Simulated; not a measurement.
# B₂FH₃OSi: one molecule under many settings, part 2 of 2

Gaussian basis; the settings change from run to run.

## Step 6: B97/def2-SVP

This run has unrestricted orbitals.

in.yaml reads:

```yaml
crystal:
  periodic: [false, false, false]
  atoms:
    - {symbol: F, position_ang: [-0.634572, -0.912059, 2.235563]}
    - {symbol: B, position_ang: [-0.229184, -0.367207, 1.119906]}
    - {symbol: B, position_ang: [0.848609, 0.890922, 0.568507]}
    - {symbol: O, position_ang: [0.644439, 0.766743, -0.775904]}
    - {symbol: Si, position_ang: [-0.499608, -0.512992, -0.897421]}
    - {symbol: H, position_ang: [1.607310, 1.712252, 0.996766]}
    - {symbol: H, position_ang: [-1.722136, -0.018941, -1.588749]}
    - {symbol: H, position_ang: [0.077344, -1.615718, -1.714568]}
basis:
  gaussian: {orbitals: def2-SVP}
magnetization: {spin_polarized: true, initial_magnetization: 0}
hamiltonian: {xc: {name: B97}}
```

Run with:

```bash
dft run in.yaml --threads 2 --pin off --events-out ev --progress --plain --max-ram 4352MiB
```

Standard output:

```text
Functional definition: B97
  name "B97"
  cite "Becke, J. Chem. Phys. 107, 8554 (1997) doi:10.1063/1.475007"
  parameter cx = 0.1943
  parameter cx0 = 0.8094
  parameter cx1 = 0.5073
  parameter cx2 = 0.7481
  parameter css0 = 0.1737
  parameter css1 = 2.3487
  parameter css2 = -2.4868
  parameter cos0 = 0.9454
  parameter cos1 = 0.7471
  parameter cos2 = -4.5961
  exchange = spin_sum(e_x_unif_s*poly(b97_u_x, cx0, cx1, cx2)) + cx*exact_x
  correlation = spin_sum(e_c_pw_same_spin*poly(b97_u_same, css0, css1, css2))
      + integral(e_c_pw_opposite_spin*poly(b97_u_opposite, cos0, cos1, cos2))
860 factors; integrals over basis functions are off by at most 1.1e-3 eV
mean field evaluation 1: about -14030.2957 eV, gradient 3.3e1 eV
mean field evaluation 2: about -14017.9848 eV, gradient 6.5e1 eV
mean field evaluation 4: about -14034.2228 eV, gradient 3.4e0 eV
mean field evaluation 8: about -14034.3472 eV, gradient 2.3e-1 eV
mean field evaluation 16: about -14034.3476 eV, gradient 3.6e-5 eV
mean field -14034.34756662 eV, -515.7527602508 hartree, gradient 3.6e-5 eV, S^2 0.000000; 0 other end points of the search recorded, 0 dependent functions left out
reference -14034.34758894 eV, -515.7527610711 hartree; 22, 22 occupied and 67, 67 virtual orbitals, 860 factors
Total energy: -14034.34758894 eV, -515.7527610711 hartree
```

Wall time 2.8 s (2 threads of INTEL XEON PLATINUM 8581C at 2.30GHz, shared host).

⟨S²⟩ 0.000.

## Step 7: HF/cc-pVDZ

Edit in.yaml of step 6 so:

```diff
@@ -12,4 +12,3 @@
 basis:
-  gaussian: {orbitals: def2-SVP}
-magnetization: {spin_polarized: true, initial_magnetization: 0}
-hamiltonian: {xc: {name: B97}}
+  gaussian: {orbitals: cc-pVDZ}
+hamiltonian: {xc: {name: HF}}
```

Launched as before.

Standard output:

```text
Functional definition: HF
  name "HF"
  cite "Fock, Z. Phys. 61, 126 (1930) doi:10.1007/BF01340294"
  parent pbe
  exchange = exact_x
  correlation = 0
831 factors; integrals over basis functions are off by at most 7.8e-4 eV
mean field evaluation 1: about -13994.7597 eV, gradient 3.7e1 eV
mean field evaluation 2: about -13994.8961 eV, gradient 3.7e1 eV
mean field evaluation 4: about -13998.0982 eV, gradient 3.7e0 eV
mean field evaluation 8: about -13998.1688 eV, gradient 3.3e-1 eV
mean field -13998.16935411 eV, -514.4232354635 hartree, gradient 7.3e-6 eV, S^2 0.000000; 0 other end points of the search recorded, 0 dependent functions left out
reference -13998.16935411 eV, -514.4232354635 hartree; 22, 22 occupied and 67, 67 virtual orbitals, 831 factors
Total energy: -13998.16935411 eV, -514.4232354635 hartree
```

Run time: 0.35 s. Hardware: 2 threads of INTEL XEON PLATINUM 8581C at 2.30GHz, shared host.

## Step 8: wB97X-V/STO-3G

This run has density fitting with cc-pVTZ-jkfit.

Edit in.yaml of step 7 so:

```diff
@@ -12,3 +12,4 @@
 basis:
-  gaussian: {orbitals: cc-pVDZ}
-hamiltonian: {xc: {name: HF}}
+  gaussian: {orbitals: STO-3G, fitting: {mean_field: cc-pVTZ-jkfit}}
+hamiltonian: {xc: {name: wB97X-V}}
+output: {forces: true}
```

Same command.

Standard output:

```text
Functional definition: wB97X-V
  name "wB97X-V"
  cite "Mardirossian & Head-Gordon, Phys. Chem. Chem. Phys. 16, 9904 (2014) doi:10.1039/C3CP54374A"
  cite "Becke, J. Chem. Phys. 107, 8554 (1997) doi:10.1063/1.475007"
  cite "Vydrov & Van Voorhis, J. Chem. Phys. 133, 244103 (2010) doi:10.1063/1.3521275"
  parameter omega = 0.3/bohr
  parameter cx = 0.167
  parameter cx1 = 0.603
  parameter cx2 = 1.194
  parameter css0 = 0.556
  parameter css1 = -0.257
  parameter cos0 = 1.219
  parameter cos1 = -1.850
  parameter b = 6.0
  parameter c = 0.01
  exchange = spin_sum(e_x_unif_sr(omega)*poly(b97_u_x, 1 - cx, cx1, cx2)) + cx*exact_x_sr(omega) + exact_x_lr(omega)
  correlation = spin_sum(e_c_pw_same_spin*poly(b97_u_same, css0, css1))
      + integral(e_c_pw_opposite_spin*poly(b97_u_opposite, cos0, cos1)) + vv10(b, c)
527 factors; integrals over basis functions are off by at most 8.5e-4 eV
527 factors; integrals over basis functions are off by at most 3.0e-7 eV
mean field evaluation 1: about -13863.6054 eV, gradient 2.7e1 eV
mean field evaluation 2: about -13864.5054 eV, gradient 2.8e1 eV
mean field evaluation 4: about -13866.4366 eV, gradient 1.4e0 eV
mean field evaluation 8: about -13866.4472 eV, gradient 1.3e-2 eV
mean field -13866.44717809 eV, -509.5825347792 hartree, gradient 1.4e-5 eV, S^2 0.000000; 0 other end points of the search recorded, 0 dependent functions left out
the calculation of the forces begins
reference -13866.44717704 eV, -509.5825347408 hartree; 22, 22 occupied and 10, 10 virtual orbitals, 527 factors
Total energy: -13866.44717704 eV, -509.5825347408 hartree
Atom 0 at    -0.634572    -0.912059     2.235563 Å, force    -0.050323    -0.024931    -0.402643 eV/Å
Atom 1 at    -0.229184    -0.367207     1.119906 Å, force     0.535697     0.671027    -0.854357 eV/Å
Atom 2 at     0.848609     0.890922     0.568507 Å, force    -0.398275    -0.444769    -0.051380 eV/Å
Atom 3 at     0.644439     0.766743    -0.775904 Å, force     1.203604     1.339058     0.220143 eV/Å
Atom 4 at    -0.499608    -0.512992    -0.897421 Å, force    -1.351358    -1.556535     0.425213 eV/Å
Atom 5 at     1.607310     1.712252     0.996766 Å, force    -0.434825    -0.473747    -0.207350 eV/Å
Atom 6 at    -1.722136    -0.018941    -1.588749 Å, force     0.874793    -0.311522     0.391338 eV/Å
Atom 7 at     0.077344    -1.615718    -1.714568 Å, force    -0.379313     0.801420     0.479036 eV/Å
Dipole moment:    -0.292348    -0.331952     0.031453 e Å
```

Run time: 1.3 s. Hardware: 2 threads of INTEL XEON PLATINUM 8581C at 2.30GHz, shared host.

Largest force 2.105 eV/Å, dipole 2.13 D.

## Step 9: wB97X-V/ANO-RCC-VTZP

Options: density fitting with def2-universal-jkfit, a grid of angular degree 11.

Edit in.yaml of step 8 so:

```diff
@@ -12,3 +12,3 @@
 basis:
-  gaussian: {orbitals: STO-3G, fitting: {mean_field: cc-pVTZ-jkfit}}
+  gaussian: {orbitals: ANO-RCC-VTZP, fitting: {mean_field: def2-universal-jkfit}, final_grid: {core_spheres: 5, valence_spheres: 4, degree: 11}}
 hamiltonian: {xc: {name: wB97X-V}}
```

Launched as before.

Standard output:

```text
Functional definition: wB97X-V
  name "wB97X-V"
  cite "Mardirossian & Head-Gordon, Phys. Chem. Chem. Phys. 16, 9904 (2014) doi:10.1039/C3CP54374A"
  cite "Becke, J. Chem. Phys. 107, 8554 (1997) doi:10.1063/1.475007"
  cite "Vydrov & Van Voorhis, J. Chem. Phys. 133, 244103 (2010) doi:10.1063/1.3521275"
  parameter omega = 0.3/bohr
  parameter cx = 0.167
  parameter cx1 = 0.603
  parameter cx2 = 1.194
  parameter css0 = 0.556
  parameter css1 = -0.257
  parameter cos0 = 1.219
  parameter cos1 = -1.850
  parameter b = 6.0
  parameter c = 0.01
  exchange = spin_sum(e_x_unif_sr(omega)*poly(b97_u_x, 1 - cx, cx1, cx2)) + cx*exact_x_sr(omega) + exact_x_lr(omega)
  correlation = spin_sum(e_c_pw_same_spin*poly(b97_u_same, css0, css1))
      + integral(e_c_pw_opposite_spin*poly(b97_u_opposite, cos0, cos1)) + vv10(b, c)
486 factors; integrals over basis functions are off by at most 9.3e-1 eV
486 factors; integrals over basis functions are off by at most 2.1e-4 eV
mean field evaluation 1: about -14061.0867 eV, gradient 5.0e1 eV
mean field evaluation 2: about -14058.7579 eV, gradient 6.5e1 eV
mean field evaluation 4: about -14065.3922 eV, gradient 3.0e0 eV
mean field evaluation 8: about -14065.3998 eV, gradient 4.6e-2 eV
mean field evaluation 16: about -14065.3998 eV, gradient 2.9e-5 eV
mean field -14065.39979323 eV, -516.8939085306 hartree, gradient 2.9e-5 eV, S^2 0.000000; 0 other end points of the search recorded, 0 dependent functions left out
the calculation of the forces begins
reference -14065.39978956 eV, -516.8939083959 hartree; 22, 22 occupied and 174, 174 virtual orbitals, 486 factors
Total energy: -14065.39978956 eV, -516.8939083959 hartree
Relativity: scalar
Atom 0 at    -0.634572    -0.912059     2.235563 Å, force    -0.076189    -0.105985     0.255450 eV/Å
Atom 1 at    -0.229184    -0.367207     1.119906 Å, force     0.020068     0.042106    -0.247521 eV/Å
Atom 2 at     0.848609     0.890922     0.568507 Å, force     0.157751     0.162614     0.192927 eV/Å
Atom 3 at     0.644439     0.766743    -0.775904 Å, force    -0.036063    -0.032609    -0.102606 eV/Å
Atom 4 at    -0.499608    -0.512992    -0.897421 Å, force    -0.077241    -0.073613    -0.170830 eV/Å
Atom 5 at     1.607310     1.712252     0.996766 Å, force    -0.006348    -0.006686    -0.006114 eV/Å
Atom 6 at    -1.722136    -0.018941    -1.588749 Å, force     0.047478    -0.027088     0.036650 eV/Å
Atom 7 at     0.077344    -1.615718    -1.714568 Å, force    -0.029457     0.041262     0.042043 eV/Å
Dipole moment:    -0.131526    -0.148644     0.005439 e Å
```

Wall time 4.5 s (2 threads of INTEL XEON PLATINUM 8581C at 2.30GHz, shared host); peak memory 0.52 GiB.

Largest force 0.298 eV/Å, dipole 0.95 D.

## Step 10: MP2/aug-cc-pVTZ

Set apart from the defaults: correlated electrons set to outside_noble_gas.

Edit in.yaml of step 9 so:

```diff
@@ -12,4 +12,4 @@
 basis:
-  gaussian: {orbitals: ANO-RCC-VTZP, fitting: {mean_field: def2-universal-jkfit}, final_grid: {core_spheres: 5, valence_spheres: 4, degree: 11}}
-hamiltonian: {xc: {name: wB97X-V}}
-output: {forces: true}
+  gaussian: {orbitals: aug-cc-pVTZ}
+hamiltonian: {xc: {name: HF}}
+correlation: {method: mp2, electrons: outside_noble_gas}
```

Launched as before.

Standard output:

```text
Functional definition: HF
  name "HF"
  cite "Fock, Z. Phys. 61, 126 (1930) doi:10.1007/BF01340294"
  parent pbe
  exchange = exact_x
  correlation = 0
1766 factors; integrals over basis functions are off by at most 1.1e-3 eV
mean field evaluation 1: about -13996.6311 eV, gradient 4.3e1 eV
mean field evaluation 2: about -13996.8784 eV, gradient 4.3e1 eV
mean field evaluation 4: about -14000.8370 eV, gradient 4.3e0 eV
mean field evaluation 8: about -14000.9250 eV, gradient 3.6e-1 eV
mean field evaluation 16: about -14000.9257 eV, gradient 2.7e-6 eV
mean field -14000.92573204 eV, -514.5245304841 hartree, gradient 2.7e-6 eV, S^2 0.000000; 0 other end points of the search recorded, 0 dependent functions left out
9 core orbitals not correlated: weight in the atoms' cores, before any rotation towards them, 1.000 or more for the frozen orbitals, at most 0.000 for the correlated occupied ones
reference -14000.92573204 eV, -514.5245304841 hartree; 13, 13 occupied and 281, 281 virtual orbitals, 1766 factors
second order -21.72516671 eV of doubles, -0.00000000 eV of singles
Total energy: -14022.65089875 eV, -515.3229156349 hartree
```

It took 7 s on 2 threads of INTEL XEON PLATINUM 8581C at 2.30GHz, shared host; peak memory 1.1 GiB.

## Step 11: All runs side by side

```
               level  charge  multiplicity               geometry  functions  energy (eV)    time
  B97M-V/def2-mTZVPP       0             1                relaxed        128   -14044.111   2.7 s
       r2SCAN/6-31G*       0             1  relaxed, point charge         85   -14040.073   4.2 s
       B2PLYP/6-31G*       0             1                relaxed         85   -14034.810   2.3 s
    PBE-QIDH/cc-pVDZ      -1             2                relaxed         89   -14030.268   4.4 s
        B97/def2-SVP       0             1                relaxed         89   -14034.348   2.8 s
          HF/cc-pVDZ       0             1                relaxed         89   -13998.169  0.35 s
      wB97X-V/STO-3G       0             1                relaxed         32   -13866.447   1.3 s
wB97X-V/ANO-RCC-VTZP       0             1                relaxed        196   -14065.400   4.5 s
     MP2/aug-cc-pVTZ       0             1                relaxed        303   -14022.651     7 s
```

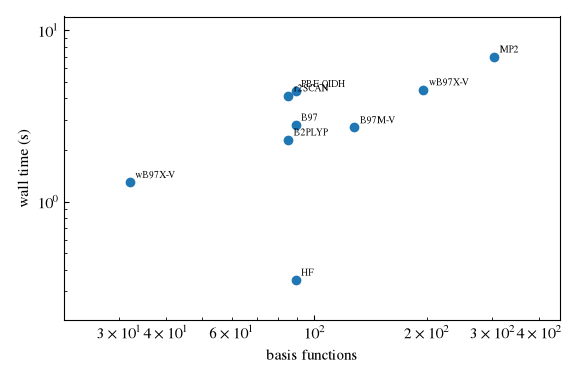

Wall time against the number of basis functions (shared host).

## Step 12: Results

What follows sums up all 2 parts.

| quantity | value |
| --- | --- |
| runs | 9 |
| quickest | HF/cc-pVDZ, 0.35 s |
| slowest | MP2/aug-cc-pVTZ, 7 s |
| spread of total energies, same state and geometry | 199.0 eV |
| dipole, same state and geometry | 0.95 to 2.13 D |

MP2/aug-cc-pVTZ took 20 times as long as HF/cc-pVDZ. The jobs differ in tasks and options as well as level. Total energies at one charge and spin differ by 199 eV between levels, so only differences within one level mean anything. Some of these runs are scalar-relativistic and others not, which shifts the totals of all-electron atoms past neon by eV; core potentials, where a basis has them, take the core out of the total altogether. At the PBE0-D4/def2-TZVP geometry and in the same state, runs without warnings or point charges leave forces up to 2.10 eV/Å (wB97X-V/STO-3G). At that geometry and state the dipole changes by 123 % between the lowest and highest value.

Hardware used for the timed runs behind this: 2 threads of Intel Xeon Platinum 8581C. The machines were shared, and the program was a development build.
